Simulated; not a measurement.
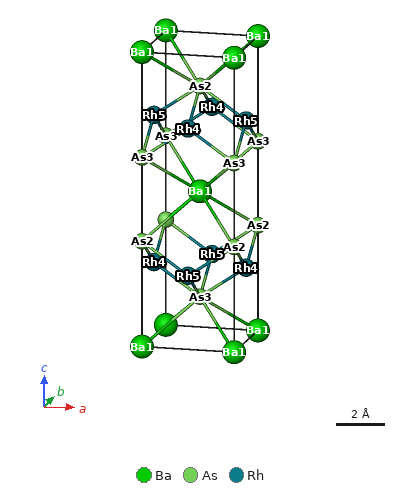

Figure 1. The structure as given in the input (ball-and-stick view of the cell 2 times as large as that of the calculation, set on its symmetry axes, seen slightly off an axis; atoms are numbered from 1 in the order of the input).

## Band-structure calculation, with input and output: BaRh2As2

- system: BaRh2As2 (I4/mmm, 5 atoms in the cell)
- method: DFT PBEsol, scalar-relativistic, plane waves, PAW, no spin polarisation

The structure derives from a Materials Project entry. Figures and captions count atoms from 1; the log counts them from 0 in places.

### The input
```yaml
crystal:
  lattice:
    - [-2.0086362537, 2.0086362537, 6.3953611965]
    - [2.0086362537, -2.0086362537, 6.3953611965]
    - [2.0086362537, 2.0086362537, -6.3953611965]
  atoms:
    - { symbol: Ba, position: [0.0, 0.0, 0.0] }
    - { symbol: As, position: [0.357670616, 0.357670616, 0.0] }
    - { symbol: As, position: [0.642329384, 0.642329384, 0.0] }
    - { symbol: Rh, position: [0.75, 0.25, 0.5] }
    - { symbol: Rh, position: [0.25, 0.75, 0.5] }
basis:
  ecutwfc: 420
kpoints:
  mp_grid: { grid: [12, 12, 12] }
  band_path:
    path:
      - [[0.0, 0.0, 0.0], [0.0, 0.0, 0.5], [0.25, 0.25, 0.25], [0.0, 0.5, 0.0], [0.0, 0.0, 0.0], [0.5, 0.5, -0.5], [0.2746611, 0.7253389, -0.2746611]]
      - [[-0.2746611, 0.2746611, 0.2746611], [0.0, 0.0, 0.0]]
      - [[0.0, 0.0, 0.5], [-0.0493222, 0.0493222, 0.5]]
      - [[0.5, 0.5, -0.0493222], [0.5, 0.5, -0.5]]
    npoints: 14
hamiltonian:
  xc: pbesol
scf:
  occupations: { method: gaussian, width: 0.1 }
  n_extra_bands: 12
output:
  forces: true
  stress: true
  eigenvalues: true
  populations: true
  dos: { projected: true, de: 0.02, nscf_kmesh: { grid: [18, 18, 18] } }
  bader: true
  write_density: true
  write_potential: true
  elf: true
  volumetric_format: npy
```

Hardware: 2 threads of Intel Xeon @ 2.50GHz (Skylake/Cascade Lake), 189 GiB of memory available, shared host.

Command:
```bash
dft run input.yaml --threads 2 --pin off --max-ram 5120MiB --backend cpu --events-out ev --progress --plain --runs-dir out
```

### The program's output
```
basis.fft_grid_basis auto: the FFT boxes are laid along the combinations [[1, -1, 0], [0, 1, 0], [1, 0, 1]] of the cell's own vectors, 5.681, 6.998 and 4.017 Å long. The dense box has 40×48×27 points. Along the cell's own vectors, as sized, it would have 48×48×48, 2.13 times as many. Of the 16 symmetry operations that the crystal satisfies within crystal.symmetry.tolerance (time reversal apart; of a slab, those that keep its plane) the dense box along the cell's own vectors carries 16, and the one as laid loses 14 of those. basis.fft_grid_basis: typed keeps the cell's own vectors: state it where this run's energies or levels are differenced outside the engine with another run's, or held beside a run that keeps those vectors. Those combinations have planes normal to reciprocal vector 3, as the cell's own vectors have. Each planar average written beside output.write_density, output.write_potential has a row for each plane of the box: 27. The volumetric files lie along those combinations, not along the cell's own vectors: a cube or XSF file states them, and fields.json those of NumPy files.
scf.n_extra_bands = 12 over 37 filled bands (N_el = 74.0): the run solves 49 bands
Engine: dft, x86_64-unknown-linux-gnu
Pseudopotentials: kind: paw
Pseudopotential: Ba, paw, valence charge 10, recommended cutoff 420 eV (normal), Ba.paw
Pseudopotential: As, paw, valence charge 15, recommended cutoff 420 eV (normal), As.paw
Pseudopotential: Rh, paw, valence charge 17, recommended cutoff 420 eV (normal), Rh.paw
Functional definition: PBEsol
  exchange = pbesol_x
  correlation = pbesol_c
Crystal: 5 atoms, lattice volume = 103.211 Å³
Basis set: ecut = 420 eV, 1993 PW (Γ), FFT grids on a1−a2, a2, a1+a3, exchange–correlation on 80×96×54 points (8 copies of the dense FFT grid, shifted against one another)
Bands: 49, of which v1, the nominal top of the filled ones, is band 37 counted from 1 (36 counted from 0)
Symmetry: 16 space group operations
Space group: I4/mmm (ITA 139), of the structure as read, at distance tolerance 4.7e-5 Å
k-points: 163 of 1728
Non-local potential: Ba, projectors of the file, l = 0: 3, l = 1: 2, l = 2: 2, l = 3: 2
Non-local potential: As, projectors of the file, l = 0: 2, l = 1: 2, l = 2: 3, l = 3: 1
Non-local potential: Rh, projectors of the file, l = 0: 3, l = 1: 2, l = 2: 2, l = 3: 1
PAW form: soft (Blöchl's): semilocal exchange-correlation on the pseudo side does not see the compensation charge
PAW frozen core: Ba, regenerated for the run's functional, and the local potential with it (the file was generated under x = pbe(κ = 0.804, μ = 0.2195149727645171), c = pbe(β = 0.06672455060314922))
PAW frozen core: As, regenerated for the run's functional, and the local potential with it (the file was generated under x = pbe(κ = 0.804, μ = 0.2195149727645171), c = pbe(β = 0.06672455060314922))
PAW frozen core: Rh, regenerated for the run's functional, and the local potential with it (the file was generated under x = pbe(κ = 0.804, μ = 0.2195149727645171), c = pbe(β = 0.06672455060314922))
PAW one-centre angular grid: Ba, 194 points (default); XC on 64 Gauss nodes
PAW one-centre angular grid: As, 590 points (default); XC on 64 Gauss nodes
PAW one-centre angular grid: Rh, 590 points (default); XC on 64 Gauss nodes
Initial density: superposition of atomic densities (neutral atoms: chi_scale 0, normalization atom), corrected by the library's trained network
Initial wavefunctions: pseudopotential atomic-orbital guess
Functional: x = pbesol(κ = 0.804, μ = 0.12345679012345678), c = pbesol(β = 0.046)
SCF iter   1: F=—  HF=-28170.392996 eV  |F-HF|=—  |Δ(HF+E_count)|=         —  Δρ=7.27e-3  dr2=6.38e-2  ethr=1.77e-3  ⟨swp⟩=8.0  Hψ=35158  notcnv=0  defer=338
preconditioner: auto → Kerker (q_TF=auto, 2.581 Å⁻¹)  [metal: Δε(μ)=0.002 eV  Ē_g=9.891 eV  σ=0.100 eV  W_gap=0.01  n_scr=32 (ndim 8)  ℏωp=21.9 eV  f_vac=0.000  D(μ)=2.88/eV (n_scr^D=24)]
SCF iter   2: F=—  HF=-28170.384028 eV  |F-HF|=—  |Δ(HF+E_count)|=   8.97e-3  Δρ=3.32e-3  dr2=1.79e-2  ethr=8.63e-5  ⟨swp⟩=2.0  Hψ=10112  notcnv=0  defer=389
SCF iter   3: F=—  HF=-28170.381739 eV  |F-HF|=—  |Δ(HF+E_count)|=   2.29e-3  Δρ=8.13e-4  dr2=3.70e-4  ethr=2.42e-5  ⟨swp⟩=2.0  Hψ=9982  notcnv=0  defer=389
SCF iter   4: F=—  HF=-28170.381702 eV  |F-HF|=—  |Δ(HF+E_count)|=   3.63e-5  Δρ=2.38e-4  dr2=9.83e-5  ethr=5.00e-7  ⟨swp⟩=2.0  Hψ=13164  notcnv=0  defer=389
SCF iter   5: F=—  HF=-28170.381693 eV  |F-HF|=—  |Δ(HF+E_count)|=   9.70e-6  Δρ=9.76e-5  dr2=2.13e-5  ethr=1.33e-7  ⟨swp⟩=2.0  Hψ=9307  notcnv=0  defer=389
SCF iter   6: F=—  HF=-28170.381689 eV  |F-HF|=—  |Δ(HF+E_count)|=   3.61e-6  Δρ=3.32e-5  dr2=1.55e-6  ethr=2.88e-8  ⟨swp⟩=2.1  Hψ=12056  notcnv=0  defer=389
SCF iter   7: F=-28170.381689 eV  HF=-28170.381689 eV  |F-HF|=2.76e-8  |Δ(HF+E_count)|=   1.59e-7  Δρ=6.90e-6  dr2=8.00e-8  ethr=1.35e-10  ⟨swp⟩=15.2  Hψ=66561  notcnv=0
SCF 1 converged in 7 iterations: F = -28170.381689 eV  dr2 = 8.00e-8
  greatest PAW one-centre occupation: 1.000 electrons in one spin orbital (limit 2), on the Rh atom at site 4 (counted from 0), in its partial waves of l = 0
```

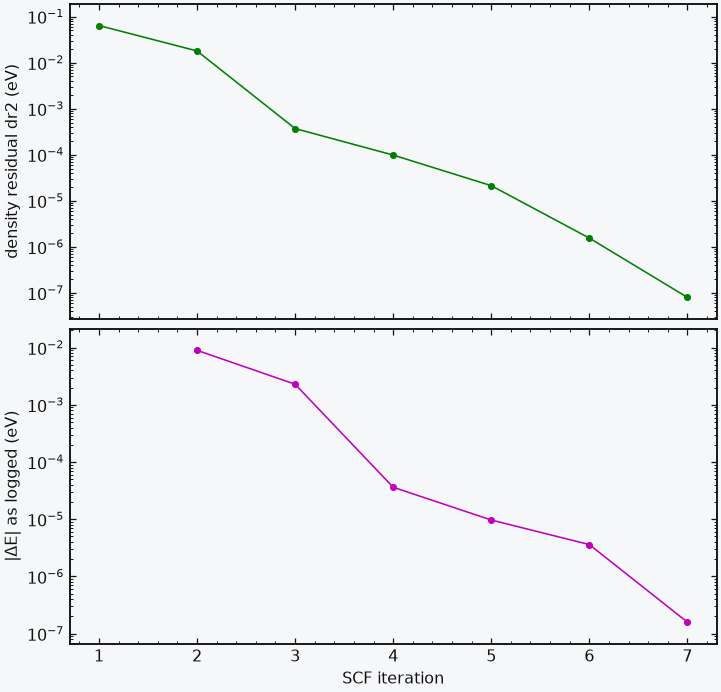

Figure 2. Convergence of the self-consistent field: density residual dr2 and size of the energy change against the SCF iteration. The residual falls at every step.

```
NSCF: frozen V_eff on 130 k-points
NSCF: frozen V_eff on 480 k-points
SCF converged after 7 iterations
Free energy (F): -28170.381689 eV
Harris-Foulkes:  -28170.381689 eV  (|F-HF|=2.76e-8)
Internal energy: -28170.367140 eV  (E = F + TS)
E sigma→0 (E₀):  -28170.374414 eV
Entropy (-TS):   -0.014549 eV (-2.910 meV/atom)
Fermi energy:    14.395213 eV
--- Per-component energies (eV) ---
  E_band       = -802.909150
  E_kinetic    = 1530.266725
  E_local      = -9984.478341  (includes V_loc(G=0)·N_el)
  E_nonlocal   = -560.761329
  E_hartree    = 4595.536909
  E_xc         = -768.445072
  E_vxc        = -854.138233  (∫ρ·V_xc dr)
  E_paw        = -15778.420200  (= ΣΔE_a)
  E_vpaw       = -124.891759  (= ΣTr[D̂ρ^β])
  E_aug_tail   = 0.001652  (compensation charges beyond the density's cutoff)
  E_ewald      = -7206.704175
  E_core_change = 2.636690  (= ΣΔE_core)
  E_smearing   = -0.014549  (= −TS)
  E_closure    = -0.000000  (closes the sum)
  Σ components = -28170.381689   (vs F -28170.381689, Δ=0.00e0)
--- Forces (eV/Å), atoms counted from 1 ---
  atom   1  Ba    -0.00000000    -0.00000000     0.00000000
  atom   2  As     0.00000000     0.00000000     0.00037327
  atom   3  As    -0.00000000    -0.00000000    -0.00037327
  atom   4  Rh     0.00000000     0.00000000     0.00000000
  atom   5  Rh    -0.00000000     0.00000000     0.00000000
  max |Σ_I F_I| component: 9.76e-19 eV/Å
--- Stress (GPa, compression-positive) ---
        0.010351       0.000000       0.000000
        0.000000       0.010351       0.000000
        0.000000       0.000000      -0.026269
  P = ⅓ Tr σ = -0.0019 GPa (-0.019 kbar)
--- Band table (eV; the first three rows and the last of 163) ---
  k-point 0: bands = ["-64.4469", "-64.4081", "-32.5370", "-32.5370", "-32.3256", "-32.3256", "-32.3251", "-32.2759", "-21.6437", "-21.6388", "-21.6353", "-21.6353", "-21.6342", "-21.6331", "-21.6327", "-21.6327", "-21.6197", "-21.6173", "-13.6152", "0.7455", "1.3580", "1.3580", "1.6931", "3.2383", "8.1729", "9.2252", "9.2252", "9.2848", "9.5477", "10.9900", "10.9900", "12.0726", "12.1327", "13.1389", "13.4819", "13.4819", "14.3180", "14.5133", "16.3800", "16.4710", "16.6046", "16.6046", "18.3451", "19.2140", "19.2461", "19.6965", "19.6965", "19.9991", "21.5300"]
  k-point 1: bands = ["-64.4456", "-64.4093", "-32.5389", "-32.5217", "-32.3419", "-32.3242", "-32.3234", "-32.2774", "-21.6435", "-21.6389", "-21.6356", "-21.6353", "-21.6341", "-21.6334", "-21.6330", "-21.6327", "-21.6196", "-21.6172", "-13.6072", "0.7894", "1.1243", "1.3124", "1.9705", "3.2040", "8.3336", "9.0618", "9.3114", "9.3282", "9.6859", "10.7727", "11.0249", "12.1069", "12.1110", "13.0026", "13.1806", "13.3002", "14.4341", "14.5429", "15.7682", "16.4836", "16.7708", "17.0019", "18.5274", "18.9425", "19.4866", "19.5238", "19.6366", "20.9606", "21.1938"]
  k-point 2: bands = ["-64.4420", "-64.4129", "-32.5441", "-32.4795", "-32.3862", "-32.3204", "-32.3186", "-32.2817", "-21.6430", "-21.6392", "-21.6362", "-21.6354", "-21.6340", "-21.6339", "-21.6339", "-21.6328", "-21.6195", "-21.6171", "-13.5857", "0.8577", "0.9071", "1.1909", "2.3582", "3.1202", "8.5775", "8.9233", "9.4994", "9.5575", "9.9949", "10.1994", "11.0216", "12.0047", "12.1133", "12.6526", "12.6747", "12.9246", "14.5716", "14.5761", "15.0649", "16.4294", "17.2087", "17.3171", "18.4510", "18.8065", "19.3825", "19.8403", "20.2501", "20.3321", "20.9476"]
  k-point 162: bands = ["-64.4469", "-64.4081", "-32.5370", "-32.5370", "-32.3256", "-32.3256", "-32.3251", "-32.2759", "-21.6437", "-21.6388", "-21.6348", "-21.6348", "-21.6341", "-21.6333", "-21.6333", "-21.6332", "-21.6191", "-21.6178", "-13.6144", "0.4400", "1.3623", "1.3623", "2.5388", "2.7154", "8.2891", "9.0804", "9.0966", "9.0966", "9.5488", "11.0532", "11.0532", "11.9099", "13.0643", "13.1421", "13.6527", "13.8411", "13.8411", "14.3180", "15.2446", "16.4430", "16.4430", "18.0279", "18.5508", "18.9036", "19.1543", "19.7913", "19.9484", "19.9484", "20.0649"]
--- Löwdin populations: 5 sites ---
  site symbol       q [e]
     0     Ba      8.3501
     1     As     15.5210
     2     As     15.5210
     3     Rh     16.9019
     4     Rh     16.9019
  spilling = 0.010864 (of n_electrons = 74.000000)
--- Bader charges: 5 sites ---
  site symbol  charge [e]  shift [e]
     0     Ba      1.1866     0.0000
     1     As     -0.3060     0.0011
     2     As     -0.3060     0.0011
     3     Rh     -0.2873     0.0011
     4     Rh     -0.2873     0.0011
  estimated error of the sums over rays = 5.0e-4 e
```

### File bader_charges.tsv
```
# site	symbol	x_ang	y_ang	z_ang	partial_charge_e	electrons	volume_ang3	relative_density_drop	shared_charge_e	partial_wave_shift_e
# quadrature_error_electrons = 5.0e-4
0	Ba	0.0000	0.0000	0.0000	1.18664	54.81336	25.85	-	1.18664	0.00000
1	As	0.0000	0.0000	4.5749	-0.30604	33.30604	20.71	-	-0.30604	0.00106
2	As	0.0000	0.0000	8.2159	-0.30603	33.30603	20.71	-	-0.30603	0.00106
3	Rh	0.0000	2.0086	3.1977	-0.28728	45.28728	17.98	-	-0.28728	0.00106
4	Rh	2.0086	0.0000	3.1977	-0.28729	45.28729	17.98	-	-0.28729	0.00106
```

### File populations.tsv
```
# site	symbol	l	j	q
# orbitals = lowdin
# n_electrons = 74.000000
# spilling = 0.010864
0	Ba	0_5S	-	1.949263
0	Ba	0_6S	-	0.448807
0	Ba	1_5P	-	5.952064
1	As	0_4S	-	1.705693
1	As	1_4P	-	3.816512
1	As	2_3D	-	9.998844
2	As	0_4S	-	1.705693
2	As	1_4P	-	3.816512
2	As	2_3D	-	9.998844
3	Rh	0_4S	-	1.987445
3	Rh	0_5S	-	0.546873
3	Rh	1_4P	-	5.990471
3	Rh	2_4D	-	8.377143
4	Rh	0_4S	-	1.987445
4	Rh	0_5S	-	0.546873
4	Rh	1_4P	-	5.990471
4	Rh	2_4D	-	8.377143
```

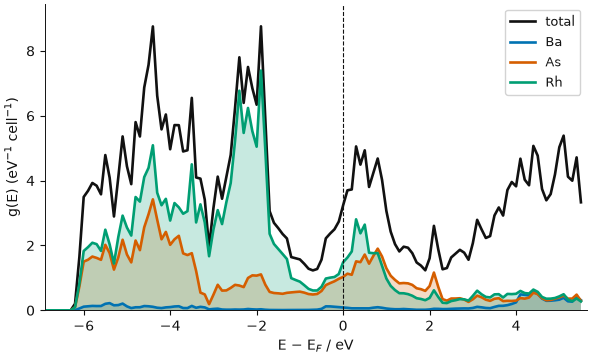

Figure 3. Density of states (projected on Löwdin-orthogonalised atomic shells), with energies from the Fermi level. There are states at the Fermi level: a metal at this level of theory.

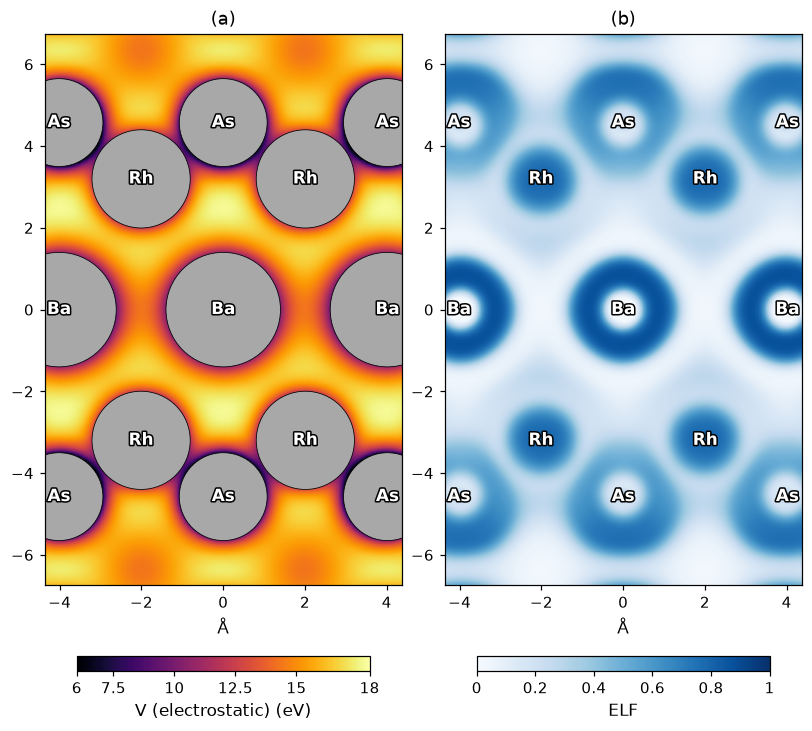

Figure 4. (a) electrostatic potential (local pseudopotential plus Hartree) felt by an electron; (b) ELF on the (010) plane of the conventional cell. Grey discs, where drawn, cover atomic cores. As–Rh (2.44 Å): the ELF is about 0.40 at the midpoint. The strong features right at Ba and Rh lie inside the PAW spheres (semicore, d or f shells) and say nothing about bonding. Outside the cores the potential energy rises away from the atoms and is highest about 2.1 Å from the nearest atoms; outside the discs it spans about 11 eV, and its zero is arbitrary. Core electrons are frozen (PAW), so the fields are smoothed inside the atomic spheres.

### Key numbers

```json
{"quantity": "outcome", "value": "converged"}
{"quantity": "space group (tolerance 0.01 Å)", "value": "I4/mmm (139)"}
{"quantity": "electrons treated", "value": "74"}
{"quantity": "free energy", "value": "−28170.3817 eV"}
{"quantity": "Fermi energy", "value": "14.395 eV"}
{"quantity": "gap on the k-point mesh", "value": "none (metallic)"}
{"quantity": "pressure", "value": "0.00 GPa"}
{"quantity": "largest force (length of the vector)", "value": "under 0.001 eV/Å"}
{"quantity": "wall time", "value": "4 min (CPU time 7.6 min)"}
{"quantity": "peak memory", "value": "1.5 GiB"}
```
